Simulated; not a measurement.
FeCo3: single-point calculation (part 1 of 2)

- system: FeCo3 (4 atoms in the cell)
- method: DFT PBE, scalar-relativistic, plane waves, PAW, spin-polarised

The structure derives from a Materials Project entry. It belongs to a series of runs on one base structure; here: volume afm0: 0.96 V/V0. Figures and captions count atoms from 1; the log counts them from 0 in places.

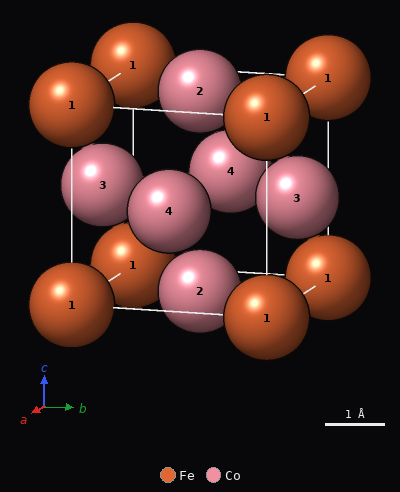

Figure 1. The input geometry (spheres-only view of the cell of the calculation, seen slightly off an axis; atoms are numbered from 1 in the order of the input).

## Input
```yaml
crystal:
  lattice:
    - [3.4879169971, 0.0, 0.0]
    - [0.0, 3.4879169971, 0.0]
    - [0.0, 0.0, 3.4879169971]
  atoms:
    - { symbol: Fe, position: [0.0, 0.0, 0.0], spin: 4.0 }
    - { symbol: Co, position: [0.5, 0.5, 0.0], spin: 3.0 }
    - { symbol: Co, position: [0.5, 0.0, 0.5], spin: -3.0 }
    - { symbol: Co, position: [0.0, 0.5, 0.5], spin: -3.0 }
basis:
  ecutwfc: 420
kpoints:
  mp_grid: { grid: [12, 12, 12] }
hamiltonian:
  xc: pbe
scf:
  occupations: { method: gaussian, width: 0.1 }
  lower_state_search: "off"
output:
  forces: true
  stress: true
  eigenvalues: true
  populations: true
  write_density: true
  write_potential: true
  elf: true
  volumetric_format: npy
magnetization:
  spin_polarized: true
```

Run on 1 thread of Intel Xeon (Granite Rapids), 32 GiB of memory available, shared host.

Launched with:
```bash
dft run input.yaml --threads 1 --pin off --max-ram 2560MiB --backend cpu --events-out ev --progress --plain --runs-dir out
```

## Output
```
Engine: dft, x86_64-unknown-linux-gnu
Pseudopotentials: kind: paw
Pseudopotential: Fe, paw, valence charge 16, recommended cutoff 420 eV (normal), Fe.paw
Pseudopotential: Co, paw, valence charge 17, recommended cutoff 420 eV (normal), Co.paw
Functional definition: PBE
  parameter kappa = 0.804
  parameter beta = 0.06672455060314922
  exchange = pbe_x(kappa = kappa, mu = beta*pi^2/3)
  correlation = pbe_c(beta = beta)
Crystal: 4 atoms, lattice volume = 42.432 Å³
Basis set: ecut = 420 eV, 799 PW (Γ), exchange–correlation on 48×48×48 points (8 copies of the dense FFT grid, shifted against one another)
Bands: 48, of which v1, the nominal top of the filled ones, is band 34 counted from 1 (33 counted from 0)
Symmetry: 16 space group operations
Space group: P4/mmm (ITA 123), of the structure as read, at distance tolerance 3.5e-5 Å
Magnetic group: BNS 123.339 (UNI 999), of the structure as read, at distance tolerance 3.5e-5 Å
k-points: 196 of 1728
Non-local potential: Fe, projectors of the file, l = 0: 3, l = 1: 2, l = 2: 3, l = 3: 1
Non-local potential: Co, projectors of the file, l = 0: 3, l = 1: 2, l = 2: 3, l = 3: 1
PAW form: soft (Blöchl's): semilocal exchange-correlation on the pseudo side does not see the compensation charge
PAW one-centre angular grid: Fe, 590 points (default); XC on 64 Gauss nodes
PAW one-centre angular grid: Co, 590 points (default); XC on 64 Gauss nodes
Initial density: superposition of atomic densities (chi_scale 0.1, normalization cell)
Starting moments: Σ|m| = 13 μB on 4 of 4 sites
Initial wavefunctions: pseudopotential atomic-orbital guess
Functional: x = pbe(κ = 0.804, μ = 0.2195149727645171), c = pbe(β = 0.06672455060314922)
SCF iter   1: F=—  HF=-19856.770077 eV  |F-HF|=—  |Δ(HF+E_count)|=         —  Δρ=1.70e-1 (↑1.48e-1 ↓1.70e-1)  dr2=4.35e0  dr2_m=8.83e0  M=1.137 μB ∫|m|=8.078 μB  β_m=0.30  ethr=3.10e-3  ⟨swp⟩=5.2  Hψ=62454  notcnv=0  defer=656
preconditioner: auto → Kerker (q_TF=auto, 2.944 Å⁻¹)  [metal: Δε(μ)=0.001 eV  Ē_g=10.964 eV  σ=0.100 eV  W_gap=0.01  n_scr=18 (ndim 8)  ℏωp=33.7 eV  f_vac=0.000  D(μ)=3.84/eV (n_scr^D=56)]
spin=Collinear: Kerker preconditioning applied to the charge; magnetization (m = ρ↑ − ρ↓) channel mixes plain (no charge-response kernel on spin).
SCF iter   2: F=—  HF=-19856.822463 eV  |F-HF|=—  |Δ(HF+E_count)|=   5.24e-2  Δρ=1.71e-1 (↑1.51e-1 ↓1.71e-1)  dr2=1.01e1  dr2_m=7.36e0  M=1.092 μB ∫|m|=8.196 μB  β_m=0.30  ethr=3.10e-3  ⟨swp⟩=2.1  Hψ=28203  notcnv=0  defer=2689
SCF iter   3: F=—  HF=-19856.522920 eV  |F-HF|=—  |Δ(HF+E_count)|=   3.00e-1  Δρ=1.64e-1 (↑1.35e-1 ↓1.64e-1)  dr2=1.93e0  dr2_m=8.35e0  M=1.128 μB ∫|m|=8.138 μB  β_m=0.30  ethr=3.10e-3  ⟨swp⟩=2.3  Hψ=22726  notcnv=0  defer=2689
Mixer restart at iter 3: flushing history
spin-set hold released at iteration 3 (the charge has settled, or the pull on large starting moments outlasts its swing): the magnetisation degrees of freedom join the quasi-Newton model from the next iteration; the mixer history was flushed
SCF iter   4: F=—  HF=-19857.206740 eV  |F-HF|=—  |Δ(HF+E_count)|=   6.84e-1  Δρ=1.39e-1 (↑1.39e-1 ↓1.35e-1)  dr2=7.55e0  dr2_m=5.25e0  M=1.420 μB ∫|m|=7.724 μB  β_m=0.45  ethr=2.88e-3  ⟨swp⟩=2.0  Hψ=24568  notcnv=0  defer=2682
SCF iter   5: F=—  HF=-19860.297690 eV  |F-HF|=—  |Δ(HF+E_count)|=    3.09e0  Δρ=3.05e-1 (↑9.82e-2 ↓3.05e-1)  dr2=4.43e1  dr2_m=7.70e0  M=1.049 μB ∫|m|=6.919 μB  β_m=0.07  ethr=2.88e-3  ⟨swp⟩=3.2  Hψ=35748  notcnv=0  defer=2721  recentre
SCF iter   6: F=—  HF=-19857.416896 eV  |F-HF|=—  |Δ(HF+E_count)|=    2.88e0  Δρ=1.17e-1 (↑8.41e-2 ↓1.17e-1)  dr2=1.34e0  dr2_m=3.71e0  M=1.203 μB ∫|m|=7.295 μB  β_m=0.18  ethr=2.88e-3  ⟨swp⟩=2.6  Hψ=38488  notcnv=0  defer=2676
SCF iter   7: F=—  HF=-19858.010647 eV  |F-HF|=—  |Δ(HF+E_count)|=   5.94e-1  Δρ=4.88e-2 (↑4.44e-2 ↓4.88e-2)  dr2=2.65e-2  dr2_m=8.37e-1  M=1.529 μB ∫|m|=5.957 μB  β_m=0.61  ethr=2.00e-3  ⟨swp⟩=2.0  Hψ=23837  notcnv=0  defer=2654
SCF iter   8: F=—  HF=-19858.262887 eV  |F-HF|=—  |Δ(HF+E_count)|=   2.52e-1  Δρ=3.91e-2 (↑2.61e-2 ↓3.91e-2)  dr2=2.24e-1  dr2_m=3.66e-1  M=2.084 μB ∫|m|=4.456 μB  β_m=0.81  ethr=3.96e-5  ⟨swp⟩=2.3  Hψ=33173  notcnv=0  defer=2681
SCF iter   9: F=—  HF=-19858.432890 eV  |F-HF|=—  |Δ(HF+E_count)|=   1.70e-1  Δρ=6.43e-2 (↑6.43e-2 ↓3.46e-2)  dr2=2.47e0  dr2_m=3.72e-1  M=2.626 μB ∫|m|=3.819 μB  β_m=0.90  ethr=3.96e-5  ⟨swp⟩=2.1  Hψ=36725  notcnv=0  defer=2594  recentre
SCF iter  10: F=—  HF=-19858.432223 eV  |F-HF|=—  |Δ(HF+E_count)|=   6.68e-4  Δρ=4.41e-2 (↑1.67e-2 ↓4.41e-2)  dr2=8.93e-1  dr2_m=1.92e-1  M=2.805 μB ∫|m|=3.443 μB  β_m=0.45  ethr=3.96e-5  ⟨swp⟩=2.6  Hψ=33878  notcnv=0  defer=2534
SCF iter  11: F=—  HF=-19858.457761 eV  |F-HF|=—  |Δ(HF+E_count)|=   2.55e-2  Δρ=1.74e-2 (↑1.74e-2 ↓1.60e-2)  dr2=6.36e-3  dr2_m=1.05e-1  M=3.439 μB ∫|m|=3.724 μB  β_m=0.64  ethr=3.96e-5  ⟨swp⟩=2.0  Hψ=37657  notcnv=0  defer=2565
SCF iter  12: F=—  HF=-19858.573740 eV  |F-HF|=—  |Δ(HF+E_count)|=   1.16e-1  Δρ=3.32e-2 (↑2.83e-2 ↓3.32e-2)  dr2=4.73e-1  dr2_m=2.36e-1  M=4.953 μB ∫|m|=5.290 μB  β_m=0.72  ethr=9.49e-6  ⟨swp⟩=2.7  Hψ=35931  notcnv=0  defer=2568  recentre
SCF iter  13: F=—  HF=-19858.585306 eV  |F-HF|=—  |Δ(HF+E_count)|=   1.16e-2  Δρ=3.50e-2 (↑2.99e-2 ↓3.50e-2)  dr2=5.07e-1  dr2_m=2.71e-1  M=5.047 μB ∫|m|=5.383 μB  β_m=0.96  ethr=9.49e-6  ⟨swp⟩=1.1  Hψ=21198  notcnv=0  defer=2550
SCF iter  14: F=—  HF=-19858.706452 eV  |F-HF|=—  |Δ(HF+E_count)|=   1.21e-1  Δρ=5.77e-2 (↑4.25e-2 ↓5.77e-2)  dr2=1.91e0  dr2_m=4.86e-1  M=5.921 μB ∫|m|=6.287 μB  β_m=0.98  ethr=9.49e-6  ⟨swp⟩=2.4  Hψ=30516  notcnv=0  defer=2550  recentre
SCF iter  15: F=—  HF=-19858.760522 eV  |F-HF|=—  |Δ(HF+E_count)|=   5.41e-2  Δρ=6.43e-2 (↑4.76e-2 ↓6.43e-2)  dr2=2.79e0  dr2_m=4.81e-1  M=6.051 μB ∫|m|=6.421 μB  β_m=0.35  ethr=9.49e-6  ⟨swp⟩=2.0  Hψ=32716  notcnv=0  defer=2566
SCF iter  16: F=—  HF=-19858.835865 eV  |F-HF|=—  |Δ(HF+E_count)|=   7.53e-2  Δρ=6.06e-2 (↑3.89e-2 ↓6.06e-2)  dr2=1.82e0  dr2_m=5.56e-1  M=6.894 μB ∫|m|=7.312 μB  β_m=0.99  ethr=9.49e-6  ⟨swp⟩=2.7  Hψ=35101  notcnv=0  defer=2545
SCF iter  17: F=—  HF=-19858.929942 eV  |F-HF|=—  |Δ(HF+E_count)|=   9.41e-2  Δρ=6.12e-2 (↑1.70e-2 ↓6.12e-2)  dr2=1.83e0  dr2_m=2.49e-1  M=7.020 μB ∫|m|=7.460 μB  β_m=0.84  ethr=9.49e-6  ⟨swp⟩=3.0  Hψ=40389  notcnv=0  defer=2688
SCF iter  18: F=—  HF=-19858.852162 eV  |F-HF|=—  |Δ(HF+E_count)|=   7.78e-2  Δρ=4.16e-2 (↑4.16e-2 ↓2.35e-2)  dr2=1.44e0  dr2_m=6.17e-2  M=7.215 μB ∫|m|=7.738 μB  β_m=0.04  ethr=9.49e-6  ⟨swp⟩=3.3  Hψ=40861  notcnv=0  defer=2697
SCF iter  19: F=—  HF=-19858.824823 eV  |F-HF|=—  |Δ(HF+E_count)|=   2.73e-2  Δρ=1.49e-2 (↑1.49e-2 ↓6.98e-3)  dr2=3.72e-2  dr2_m=4.25e-2  M=7.264 μB ∫|m|=7.791 μB  β_m=0.46  ethr=9.49e-6  ⟨swp⟩=2.2  Hψ=37012  notcnv=0  defer=2708
SCF iter  20: F=—  HF=-19858.737079 eV  |F-HF|=—  |Δ(HF+E_count)|=   8.77e-2  Δρ=4.54e-2 (↑3.92e-2 ↓4.54e-2)  dr2=2.76e-1  dr2_m=6.23e-1  M=7.600 μB ∫|m|=8.236 μB  β_m=0.62  ethr=9.49e-6  ⟨swp⟩=2.5  Hψ=35012  notcnv=0  defer=2708  recentre
SCF iter  21: F=—  HF=-19858.688865 eV  |F-HF|=—  |Δ(HF+E_count)|=   4.82e-2  Δρ=3.60e-2 (↑3.60e-2 ↓2.69e-2)  dr2=6.70e-2  dr2_m=3.69e-1  M=6.189 μB ∫|m|=6.559 μB  β_m=0.47  ethr=9.49e-6  ⟨swp⟩=3.1  Hψ=39183  notcnv=0  defer=2675
SCF iter  22: F=—  HF=-19858.801011 eV  |F-HF|=—  |Δ(HF+E_count)|=   1.12e-1  Δρ=2.43e-2 (↑2.43e-2 ↓2.17e-2)  dr2=2.18e-2  dr2_m=1.98e-1  M=6.966 μB ∫|m|=7.399 μB  β_m=0.62  ethr=9.49e-6  ⟨swp⟩=2.1  Hψ=32794  notcnv=0  defer=2623
SCF iter  23: F=—  HF=-19858.833739 eV  |F-HF|=—  |Δ(HF+E_count)|=   3.27e-2  Δρ=5.05e-3 (↑4.92e-3 ↓5.05e-3)  dr2=8.55e-3  dr2_m=7.14e-3  M=7.256 μB ∫|m|=7.779 μB  β_m=0.62  ethr=9.49e-6  ⟨swp⟩=2.4  Hψ=32129  notcnv=0  defer=2629
SCF iter  24: F=—  HF=-19858.834714 eV  |F-HF|=—  |Δ(HF+E_count)|=   9.74e-4  Δρ=1.32e-3 (↑1.32e-3 ↓9.60e-4)  dr2=2.67e-4  dr2_m=4.16e-4  M=7.206 μB ∫|m|=7.713 μB  β_m=0.70  ethr=9.49e-6  ⟨swp⟩=1.5  Hψ=19446  notcnv=0  defer=2629
SCF iter  25: F=—  HF=-19858.834781 eV  |F-HF|=—  |Δ(HF+E_count)|=   6.73e-5  Δρ=5.59e-4 (↑5.28e-4 ↓5.59e-4)  dr2=4.93e-5  dr2_m=9.94e-5  M=7.212 μB ∫|m|=7.722 μB  β_m=0.81  ethr=3.98e-7  ⟨swp⟩=1.6  Hψ=19151  notcnv=0  defer=2629
SCF iter  26: F=—  HF=-19858.834765 eV  |F-HF|=—  |Δ(HF+E_count)|=   1.63e-5  Δρ=6.27e-4 (↑5.60e-4 ↓6.27e-4)  dr2=2.51e-5  dr2_m=1.29e-4  M=7.212 μB ∫|m|=7.722 μB  β_m=0.81  ethr=7.36e-8  ⟨swp⟩=1.1  Hψ=16845  notcnv=0  defer=2629
SCF iter  27: F=—  HF=-19858.834785 eV  |F-HF|=—  |Δ(HF+E_count)|=   2.03e-5  Δρ=1.67e-4 (↑8.80e-5 ↓1.67e-4)  dr2=1.29e-5  dr2_m=3.49e-6  M=7.216 μB ∫|m|=7.729 μB  β_m=0.76  ethr=3.74e-8  ⟨swp⟩=2.0  Hψ=22823  notcnv=0  defer=2629
SCF iter  28: F=—  HF=-19858.834783 eV  |F-HF|=—  |Δ(HF+E_count)|=   1.75e-6  Δρ=1.63e-4 (↑1.44e-4 ↓1.63e-4)  dr2=1.82e-6  dr2_m=8.71e-6  M=7.215 μB ∫|m|=7.727 μB  β_m=0.87  ethr=1.93e-8  ⟨swp⟩=1.0  Hψ=16172  notcnv=0  defer=2629
SCF iter  29: F=—  HF=-19858.834784 eV  |F-HF|=—  |Δ(HF+E_count)|=   1.24e-6  Δρ=5.65e-5 (↑5.65e-5 ↓3.90e-5)  dr2=1.33e-6  dr2_m=5.33e-7  M=7.216 μB ∫|m|=7.729 μB  β_m=0.93  ethr=2.71e-9  ⟨swp⟩=2.0  Hψ=21557  notcnv=0  defer=2629
iter 30 met the thresholds in force, and the SCF goes on: an eigenvalue changes by 0.82 meV, over its tolerance of 0.50 meV (output.eigenvalues, Limitations)
SCF iter  30: F=-19858.834784 eV  HF=-19858.834784 eV  |F-HF|=3.96e-8  |Δ(HF+E_count)|=   3.78e-8  Δρ=7.34e-6 (↑3.50e-6 ↓7.34e-6)  dr2=4.00e-8  dr2_m=2.12e-9  M=7.217 μB ∫|m|=7.729 μB  β_m=0.94  ethr=1.49e-10  ⟨swp⟩=11.7  Hψ=130748  notcnv=0
SCF iter  31: F=-19858.834784 eV  HF=-19858.834784 eV  |F-HF|=1.36e-7  |Δ(HF+E_count)|=   6.17e-9  Δρ=1.70e-5 (↑4.02e-6 ↓1.70e-5)  dr2=1.50e-7  dr2_m=1.78e-8  M=7.217 μB ∫|m|=7.729 μB  β_m=0.84  ethr=5.97e-11  ⟨swp⟩=2.2  Hψ=20705  notcnv=0  recentre
SCF iter  32: F=-19858.834784 eV  HF=-19858.834784 eV  |F-HF|=1.21e-8  |Δ(HF+E_count)|=   5.86e-9  Δρ=5.54e-6 (↑1.08e-6 ↓5.54e-6)  dr2=1.40e-8  dr2_m=2.20e-9  M=7.217 μB ∫|m|=7.729 μB  ethr=5.97e-11  ⟨swp⟩=5.2  Hψ=85581  notcnv=0
SCF 1 converged in 32 iterations: F = -19858.834784 eV  dr2 = 1.40e-8
  greatest PAW one-centre occupation: 1.002 electrons in one spin orbital (limit 2), on the Fe atom at site 0 (counted from 0), in its partial waves of l = 1
```

Run time: the PBE single point behind this (4 atoms in its input) needed 66 s of wall time on one thread of Intel Xeon 6975P-C (Granite Rapids). The machine was shared, so the time is rough. The program was a development build.
